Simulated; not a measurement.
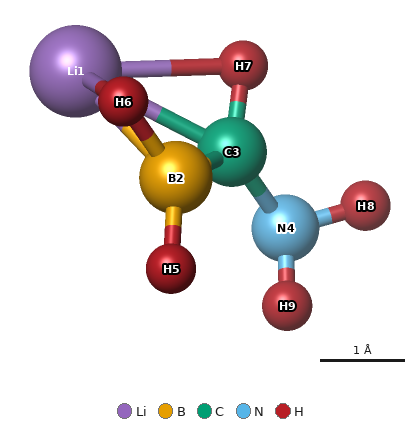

**Figure 1.** The input geometry (ball-and-stick view, seen at a tilt; atoms are numbered from 1 in the order of the input). Sticks mark near contacts.

# CH5BLiN: single-point calculation

- system: CH5BLiN
- method: RKS wB97M-V/def2-TZVPP

The geometry comes from this level: PBE0-D4/def2-TZVP.

**Input file**
```yaml
crystal:
  periodic: [false, false, false]
  atoms:
    - {symbol: Li, position_ang: [-1.652153, 1.206024, 0.493173]}
    - {symbol: B, position_ang: [-0.405295, -0.396351, 0.986078]}
    - {symbol: C, position_ang: [0.159305, 0.342582, -0.131203]}
    - {symbol: N, position_ang: [0.681492, -0.186066, -1.348584]}
    - {symbol: H, position_ang: [-0.460051, -1.592867, 1.064426]}
    - {symbol: H, position_ang: [-0.947352, 0.247920, 1.893852]}
    - {symbol: H, position_ang: [0.295458, 1.439348, -0.122265]}
    - {symbol: H, position_ang: [1.624229, 0.136451, -1.531290]}
    - {symbol: H, position_ang: [0.704366, -1.197040, -1.304187]}
basis:
  gaussian: {orbitals: def2-TZVPP}
hamiltonian: {xc: {name: wB97M-V}}
```

Run as:
```bash
dft run in.yaml --threads 2 --pin off --events-out ev --progress --plain --max-ram 4352MiB
```

**Output**
```
Functional definition: wB97M-V
  name "wB97M-V"
  cite "Mardirossian & Head-Gordon, J. Chem. Phys. 144, 214110 (2016) doi:10.1063/1.4952647"
  cite "Becke, J. Chem. Phys. 107, 8554 (1997) doi:10.1063/1.475007"
  cite "Vydrov & Van Voorhis, J. Chem. Phys. 133, 244103 (2010) doi:10.1063/1.3521275"
  # Of w^i u^j: cxij and so on, Table III.
  parameter omega = 0.3/bohr
  parameter cx = 0.15
  parameter cx01 = 1.007
  parameter cx10 = 0.259
  parameter css00 = 0.443
  parameter css04 = -1.437
  parameter css10 = -4.535
  parameter css20 = -3.390
  parameter css43 = 4.278
  parameter cos00 = 1.000
  parameter cos10 = 1.358
  parameter cos20 = 2.924
  parameter cos21 = -8.812
  parameter cos60 = -1.390
  parameter cos61 = 9.142
  parameter b = 6.0
  parameter c = 0.01
  gx(w, u) = 1 - cx + cx01*u + cx10*w
  gss(w, u) = css00 + css04*u^4 + css10*w + css20*w^2 + css43*w^4*u^3
  gos(w, u) = cos00 + cos10*w + (cos20 + cos21*u)*w^2 + (cos60 + cos61*u)*w^6
  exchange = spin_sum(e_x_unif_sr(omega)*gx(b97_w, b97_u_x)) + cx*exact_x_sr(omega) + exact_x_lr(omega)
  correlation = spin_sum(e_c_pw_mod_same_spin*gss(b97_w, b97_u_same))
      + integral(e_c_pw_mod_opposite_spin*gos(b97_w_opposite, b97_u_opposite)) + vv10(b, c)
944 factors; their error is unknown
283 factors; integrals over basis functions are off by at most 1.9e-5 eV
mean field evaluation 1: about -3481.9417 eV, gradient 5.2e1 eV
mean field evaluation 2: about -3482.6478 eV, gradient 5.0e1 eV
mean field evaluation 4: about -3488.3101 eV, gradient 1.8e0 eV
mean field evaluation 8: about -3488.3257 eV, gradient 1.4e-1 eV
mean field evaluation 16: about -3488.3205 eV, gradient 3.3e-4 eV
mean field -3488.32053559 eV, -128.1934152144 hartree, gradient 1.8e-5 eV, S^2 0.000000; 0 other end points of the search recorded, 0 dependent functions left out
reference -3488.32059332 eV, -128.1934173358 hartree; 13, 13 occupied and 169, 169 virtual orbitals, 944 factors
Total energy: -3488.32059332 eV, -128.1934173358 hartree
```

**Summary**

| quantity | value |
| --- | --- |
| outcome | converged |
| total energy | −3488.3206 eV |
| SCF solution under orbital rotations | stable |
| hardware | 2 threads of Arm Neoverse V1, 23 GiB of memory available, shared host |
| wall time | 9.5 s (CPU time 18 s) |
| peak memory | 0.44 GiB |
